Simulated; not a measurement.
# NH₂O (doublet): wave-function methods side by side at distance N1–O2 = 2.208 Å, cc-pVDZ, part 2 of 2

Gaussian basis; cc-pVDZ, core rule «outside noble gas», up to 2 orbitals frozen. The steps go on from the part before.

### Step 11. CASSCF and MRCISD+Q, 13 electrons in 10 orbitals

in.yaml

```yaml
crystal:
  periodic: [false, false, false]
  atoms:
    - {symbol: N, position_ang: [0.000000, -0.285711, 1.138645]}
    - {symbol: O, position_ang: [0.000000, 0.247533, -1.003997]}
    - {symbol: H, position_ang: [0.000000, 0.642524, 1.575633]}
    - {symbol: H, position_ang: [0.000000, -0.601365, -1.461832]}
basis:
  gaussian: {orbitals: cc-pVDZ}
magnetization: {spin_polarized: false, initial_magnetization: 1}
correlation: {method: fic_mrcisd_q, electrons: outside_noble_gas, active_space: {window: {electrons: 13, orbitals: 10}, shells: [{species: H, l: s, shell: 1}, {species: "N", l: s, shell: 2}, {species: "N", l: p, shell: 2}, {species: O, l: s, shell: 2}, {species: O, l: p, shell: 2}]}}
```

The run is started by

```sh
> dft run in.yaml --threads 1 --pin off --events-out ev --progress --plain --max-ram 2393MiB
```

What it wrote, shortened:

```text
Functional definition: HF
  name "HF"
  cite "Fock, Z. Phys. 61, 126 (1930) doi:10.1007/BF01340294"
  parent pbe
[...]
653 factors; integrals over basis functions are off by at most 1.6e-7 eV
[...]
mean field -3544.48770378 eV, -130.2575205739 hartree, gradient 4.6e-6 eV, S^2 0.750000; 16 other end points of the search recorded, 0 dependent functions left out
reference -3544.48770378 eV, -130.2575205739 hartree; 9, 8 occupied and 29, 30 virtual orbitals, 653 factors
state -3548.74325748 eV, -130.4139092877 hartree
contracted CI cycle   1: correlation 0.00000000 eV, 0.0000000000 hartree, residual 2.73e1 eV
contracted CI cycle   2: correlation -6.30768835 eV, -0.2318032714 hartree, residual 4.58e0 eV
contracted CI cycle   3: correlation -6.50395389 eV, -0.2390158970 hartree, residual 9.18e-1 eV
contracted CI cycle   4: correlation -6.51282439 eV, -0.2393418818 hartree, residual 2.39e-1 eV
contracted CI cycle   5: correlation -6.51339972 eV, -0.2393630249 hartree, residual 6.29e-2 eV
contracted CI cycle   6: correlation -6.51343892 eV, -0.2393644653 hartree, residual 1.38e-2 eV
contracted CI cycle   7: correlation -6.51344073 eV, -0.2393645320 hartree, residual 2.81e-3 eV
contracted CI cycle   8: correlation -6.51344081 eV, -0.2393645347 hartree, residual 5.78e-4 eV
state -3548.74325748 eV, -130.4139092877 hartree; corrected -3555.67611304 eV, -130.6686870305 hartree
Total energy: -3555.67611304 eV, -130.6686870305 hartree
Checks for a lower state left out: starts, orbital_swaps
```

Run time: 6.5 s. Hardware: 1 thread of Intel Xeon 6975P-C, shared host; peak memory 0.55 GiB.

From the report: 12,656 determinants; active occupations 2.00, 2.00, 1.99, 1.98, 1.98, 1.51, 1.00, 0.49, 0.03, 0.02.

### Step 12. CASSCF and NEVPT2, 13 electrons in 10 orbitals

in.yaml

```yaml
crystal:
  periodic: [false, false, false]
  atoms:
    - {symbol: N, position_ang: [0.000000, -0.285711, 1.138645]}
    - {symbol: O, position_ang: [0.000000, 0.247533, -1.003997]}
    - {symbol: H, position_ang: [0.000000, 0.642524, 1.575633]}
    - {symbol: H, position_ang: [0.000000, -0.601365, -1.461832]}
basis:
  gaussian: {orbitals: cc-pVDZ}
magnetization: {spin_polarized: false, initial_magnetization: 1}
correlation: {method: sc_nevpt2, electrons: outside_noble_gas, active_space: {window: {electrons: 13, orbitals: 10}, shells: [{species: H, l: s, shell: 1}, {species: "N", l: s, shell: 2}, {species: "N", l: p, shell: 2}, {species: O, l: s, shell: 2}, {species: O, l: p, shell: 2}]}}
```

Same command.

What it wrote, shortened:

```text
Functional definition: HF
  name "HF"
  cite "Fock, Z. Phys. 61, 126 (1930) doi:10.1007/BF01340294"
  parent pbe
[...]
653 factors; integrals over basis functions are off by at most 1.6e-7 eV
[...]
mean field -3544.48770378 eV, -130.2575205739 hartree, gradient 4.6e-6 eV, S^2 0.750000; 16 other end points of the search recorded, 0 dependent functions left out
reference -3544.48770378 eV, -130.2575205739 hartree; 9, 8 occupied and 29, 30 virtual orbitals, 653 factors
state -3548.74325748 eV, -130.4139092877 hartree
state -3548.74325748 eV, -130.4139092877 hartree; corrected -3554.54572574 eV, -130.6271460633 hartree
Total energy: -3554.54572574 eV, -130.6271460633 hartree
Checks for a lower state left out: starts, orbital_swaps
```

Wall time 3.3 s (1 thread of Intel Xeon 6975P-C, shared host).

From the report: 12,656 determinants; active occupations 2.00, 2.00, 1.99, 1.98, 1.98, 1.51, 1.00, 0.49, 0.03, 0.02.

### Step 13. How many determinants matter

Natural occupations of the CASSCF valence state about the gap (report; correlated orbitals 3 to 10): 1.995, 1.977, 1.975, 1.508, 1.005, 0.494, 0.027, 0.024. The count of effectively unpaired electrons, Σ n²(2 − n)², is 2.11; a single determinant of this spin has 1.

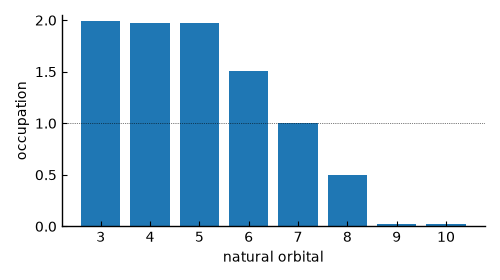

Natural occupations of the CASSCF valence state.

### Step 14. Misses and costs

No level here is safe as a reference; RCCSDT(Q) serves as a yardstick only. Rows without a time come out of other runs: HF, MP2 and CCSD of CCSD(T), CCSDT of CCSDT(Q), CASSCF and MRCISD of the multireference runs. The times of RCCSD(T), UCCSD(T) include forces.

Differences are taken before rounding.

```csv
method,energy from the lowest RHF (meV),from RCCSDT(Q) (meV),time
UHF,-2797.3,+8438.6,
RMP2,-9475.5,+1760.4,
UMP2,-9840.6,+1395.3,
CISD,-8091.4,+3144.5,3.2 s
RCCSD,-10584.1,+651.8,
UCCSD,-10857.8,+378.1,
RCCSD(T),-11110.1,+125.7,7 s
UCCSD(T),-11012.3,+223.6,6 s
BCCD(T),-11021.2,+214.7,6 s
RCCSDT,-11151.7,+84.2,
UCCSDT,-11173.0,+62.9,
RCCSDT(Q),-11235.9,0,56 s
UCCSDT(Q),-11219.5,+16.4,31 s
CASSCF pair,-2782.9,+8453.0,
NEVPT2 pair,-10188.3,+1047.5,1 s
MRCISD pair,-10503.8,+732.1,
MRCISD+Q pair,-11136.7,+99.1,1.3 s
CASSCF valence,-4255.6,+6980.3,
NEVPT2 valence,-10058.1,+1177.8,3.3 s
MRCISD valence,-10769.0,+466.9,
MRCISD+Q valence,-11188.5,+47.4,6.5 s
```

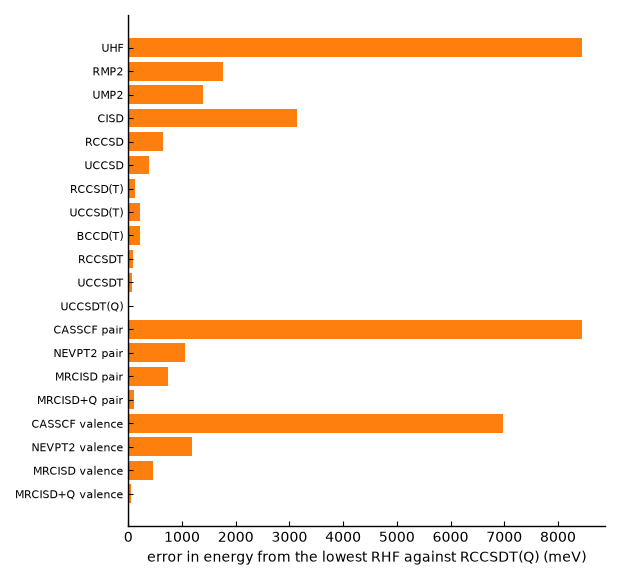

Deviations from RCCSDT(Q), method by method.

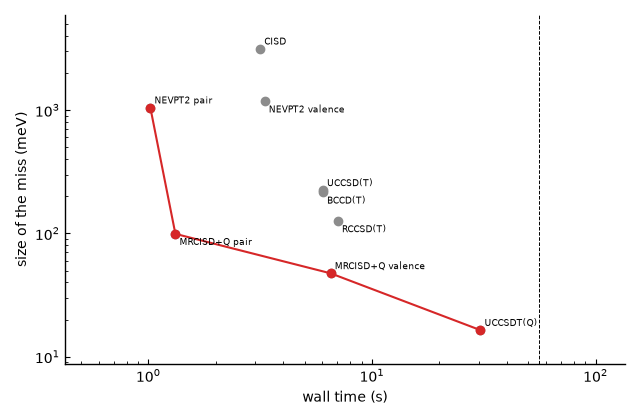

Accuracy for the time spent; red marks the levels that beat every quicker one drawn (of those quicker than the yardstick), and the dashed line is the time of RCCSDT(Q). Times are from a shared host.

Left out of the table: RHF (another determinant or state than the rows shown).

The program flags RCCSD(T), BCCD(T), RCCSDT(Q) as in doubt (see the logs), so the zero of the table is itself unsure.

### Step 15. Summary of results

This closing draws on all 2 parts.

| quantity | value |
| --- | --- |
| RCCSDT(Q) below the RHF energy | -11.2359 eV |
| RMP2 from RCCSDT(Q) | +1760.4 meV |
| UMP2 from RCCSDT(Q) | +1395.3 meV |
| RCCSD from RCCSDT(Q) | +651.8 meV |
| RCCSD(T) from RCCSDT(Q) | +125.7 meV |
| UCCSD(T) from RCCSDT(Q) | +223.6 meV |
| UCCSDT(Q) from RCCSDT(Q) | +16.4 meV |
| NEVPT2 pair from RCCSDT(Q) | +1047.5 meV |
| MRCISD+Q pair from RCCSDT(Q) | +99.1 meV |
| NEVPT2 valence from RCCSDT(Q) | +1177.8 meV |
| T1 diagnostic | 0.092 |
| effectively unpaired electrons | 2.11 |

In words: RCCSD(T) lands +125.7 meV from the yardstick (1.1 % of the correlation energy). CCSD(T) misses by +125.7 meV on the restricted determinant and by +223.6 meV on the unrestricted one; the two need not hold the same state or core. The occupations show strong static correlation (2.1 unpaired electrons where one determinant has 1). Coupled cluster took another determinant than the lowest Hartree-Fock one. Warnings: spin contamination; coupled cluster took another determinant than the lowest; large T1 diagnostic.
